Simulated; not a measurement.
# SiH4 (singlet): one geometry, many settings at distance Si1–H5 = 2.403 Å

Aim: run SiH4 (singlet) at one geometry under a spread of methods and options, and see what each costs and gives.

Method: the settings change from run to run; program: unnamed code, Gaussian basis.

18 further runs of the same task are left out: 2 for a mislabelled method, 12 that didn't finish, 4 set aside as unsound or not needed.

## Step 1: The geometry

The geometry derives from a PBE0/def2-TZVP stationary point (not a proven minimum). One bond is set to the value named and the two fragments are kept rigid.

5 atoms, charge 0, spin multiplicity 1.

Atoms are counted from 1 here; the program's logs count them from 0.

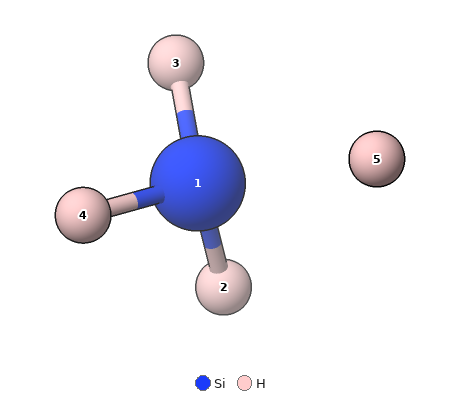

The structure; silicon blue, hydrogen pink; atoms are numbered from 1 in the order of the file.

## Step 2: HF/cc-pVDZ

File in.yaml:

```yaml
crystal:
  periodic: [false, false, false]
  atoms:
    - {symbol: Si, position_ang: [-0.016665, 0.016693, 0.016562]}
    - {symbol: H, position_ang: [0.839185, 0.875438, 0.873393]}
    - {symbol: H, position_ang: [-0.876217, -0.837731, 0.874008]}
    - {symbol: H, position_ang: [-0.871395, 0.872228, -0.844587]}
    - {symbol: H, position_ang: [1.372793, -1.375071, -1.364310]}
basis:
  gaussian: {orbitals: cc-pVDZ}
magnetization: {spin_polarized: false}
hamiltonian: {xc: hf}
output: {orbitals: {seedname: orbitals}}
```

The run is started by

```console
> dft run in.yaml --threads 1 --pin off --events-out ev --progress --plain --max-ram 2393MiB
```

Output:

```text
Functional definition: HF
  name "HF"
  cite "Fock, Z. Phys. 61, 126 (1930) doi:10.1007/BF01340294"
  parent pbe
  exchange = exact_x
  correlation = 0
353 factors; integrals over basis functions are off by at most 1.2e-3 eV
mean field evaluation 1: about -7921.7311 eV, gradient 9.5e0 eV
mean field evaluation 2: about -7921.7317 eV, gradient 9.5e0 eV
mean field evaluation 4: about -7922.2775 eV, gradient 5.4e-1 eV
mean field evaluation 8: about -7922.2786 eV, gradient 6.7e-5 eV
mean field -7922.27860203 eV, -291.1383687111 hartree, gradient 6.7e-5 eV, S^2 0.000000; 0 other end points of the search recorded, 0 dependent functions left out
reference -7922.27860203 eV, -291.1383687111 hartree; 9, 9 occupied and 29, 29 virtual orbitals, 353 factors
Total energy: -7922.27860203 eV, -291.1383687111 hartree
```

It took 0.12 s on 1 thread of Intel Xeon 6975P-C, shared host.

## Step 3: BCCD on UHF/cc-pVDZ

Edit in.yaml of step 2 so:

```diff
@@ -9,5 +9,6 @@
 basis:
-  gaussian: {orbitals: cc-pVDZ}
-magnetization: {spin_polarized: false}
-hamiltonian: {xc: hf}
-output: {orbitals: {seedname: orbitals}}
+  gaussian: {orbitals: cc-pVDZ, point_charges: [{charge: -0.50, position_ang: [4.766, 0.486, -0.816]}]}
+magnetization: {spin_polarized: true, initial_magnetization: 0}
+correlation: {method: bccd, electrons: all}
+scf: {omitted_lower_state_checks: [cluster_reference]}
+output: {forces: true}
```

Launched as before.

Output (excerpt; [...] marks lines left out):

```text
Functional definition: HF
  name "HF"
  cite "Fock, Z. Phys. 61, 126 (1930) doi:10.1007/BF01340294"
  parent pbe
[...]
353 factors; integrals over basis functions are off by at most 1.2e-3 eV
[...]
mean field -7922.51727305 eV, -291.1471397097 hartree, gradient 1.6e-6 eV, S^2 0.512509; 4 other end points of the search recorded, 0 dependent functions left out
reference -7922.51727305 eV, -291.1471397097 hartree; 9, 9 occupied and 29, 29 virtual orbitals, 353 factors
second order -3.01515835 eV of doubles, -0.00000000 eV of singles
cycle   1  -3.62616366 eV  change   -6.1e-1 eV  update   7.1e-2
[...]
cycle  17  -4.29155362 eV  change   -7.3e-6 eV  update   9.1e-7
[...]
Total energy: -7926.80882668 eV, -291.3048513964 hartree
Atom 0 at    -0.016665     0.016693     0.016562 Å, force     1.510757    -1.276563    -1.309040 eV/Å
Atom 1 at     0.839185     0.875438     0.873393 Å, force     0.121576    -0.073473    -0.059675 eV/Å
Atom 2 at    -0.876217    -0.837731     0.874008 Å, force    -0.013886    -0.170170    -0.037623 eV/Å
Atom 3 at    -0.871395     0.872228    -0.844587 Å, force    -0.006651    -0.052889    -0.162672 eV/Å
Atom 4 at     1.372793    -1.375071    -1.364310 Å, force    -1.615114     1.559642     1.561608 eV/Å
Dipole moment:    -0.022542     0.111848     0.090293 e Å
Checks for a lower state left out: cluster_reference
```

Run time: 2.7 s. Hardware: 1 thread of Intel Xeon 6975P-C, shared host.

From the report: ⟨S²⟩ of the determinant 0.513 (pure singlet: 0.00); correlation -4.2916 eV; largest double amplitude 0.23. The determinant is far from a pure spin state, so its energy mixes those of several spin states (harmless only where they are near-degenerate, as at dissociation).

## Step 4: BCCD on UHF/cc-pVDZ

Edit in.yaml of step 3 so:

```diff
@@ -9,6 +9,5 @@
 basis:
-  gaussian: {orbitals: cc-pVDZ, point_charges: [{charge: -0.50, position_ang: [4.766, 0.486, -0.816]}]}
+  gaussian: {orbitals: cc-pVDZ}
 magnetization: {spin_polarized: true, initial_magnetization: 0}
-correlation: {method: bccd, electrons: all}
-scf: {omitted_lower_state_checks: [cluster_reference]}
+correlation: {method: bccd, electrons: outside_noble_gas}
 output: {forces: true}
```

Same command.

Output (excerpt; [...] marks lines left out):

```text
Functional definition: HF
  name "HF"
  cite "Fock, Z. Phys. 61, 126 (1930) doi:10.1007/BF01340294"
  parent pbe
[...]
353 factors; integrals over basis functions are off by at most 1.2e-3 eV
[...]
mean field -7922.52928128 eV, -291.1475810039 hartree, gradient 5.4e-6 eV, S^2 0.487113; 4 other end points of the search recorded, 0 dependent functions left out
5 core orbitals not correlated: weight in the atoms' cores, before any rotation towards them, 1.000 or more for the frozen orbitals, at most 0.000 for the correlated occupied ones
reference -7922.52928128 eV, -291.1475810039 hartree; 4, 4 occupied and 29, 29 virtual orbitals, 353 factors
second order -2.84713587 eV of doubles, -0.00000000 eV of singles
cycle   1  -3.47142500 eV  change   -6.2e-1 eV  update   7.2e-2
[...]
cycle  16  -4.12834913 eV  change    5.7e-6 eV  update   1.3e-6
[...]
Total energy: -7926.65763041 eV, -291.2992950362 hartree
Atom 0 at    -0.016665     0.016693     0.016562 Å, force     1.271834    -1.273945    -1.263963 eV/Å
Atom 1 at     0.839185     0.875438     0.873393 Å, force     0.185452    -0.059300    -0.058481 eV/Å
Atom 2 at    -0.876217    -0.837731     0.874008 Å, force     0.059037    -0.185550    -0.058436 eV/Å
Atom 3 at    -0.871395     0.872228    -0.844587 Å, force     0.059387    -0.059531    -0.185092 eV/Å
Atom 4 at     1.372793    -1.375071    -1.364310 Å, force    -1.575710     1.578325     1.565973 eV/Å
Dipole moment:    -0.121505     0.121706     0.120754 e Å
```

Wall time 1.3 s (1 thread of Intel Xeon 6975P-C, shared host).

From the report: ⟨S²⟩ of the determinant 0.487 (pure singlet: 0.00); correlation -4.1283 eV; largest double amplitude 0.23.

## Step 5: All runs side by side

| level | correlated | functions | energy (eV) | time |
| --- | --- | --- | --- | --- |
| HF/cc-pVDZ |  | 38 | -7922.2786 | 0.12 s |
| BCCD on UHF/cc-pVDZ (beside a point charge) | all | 38 | -7926.8088 | 2.7 s |
| BCCD on UHF/cc-pVDZ | outside noble gas | 38 | -7926.6576 | 1.3 s |

## Step 6: Summary of results

| quantity | value |
| --- | --- |
| runs | 3 |
| quickest | HF/cc-pVDZ, 0.12 s |
| slowest | BCCD on UHF/cc-pVDZ (beside a point charge), 2.7 s |

What this shows: Total energies in different bases, with other cores or another treatment of relativity can't be set against each other. BCCD on UHF/cc-pVDZ (beside a point charge) took 23 times as long as HF/cc-pVDZ; the jobs differ in more than the method.
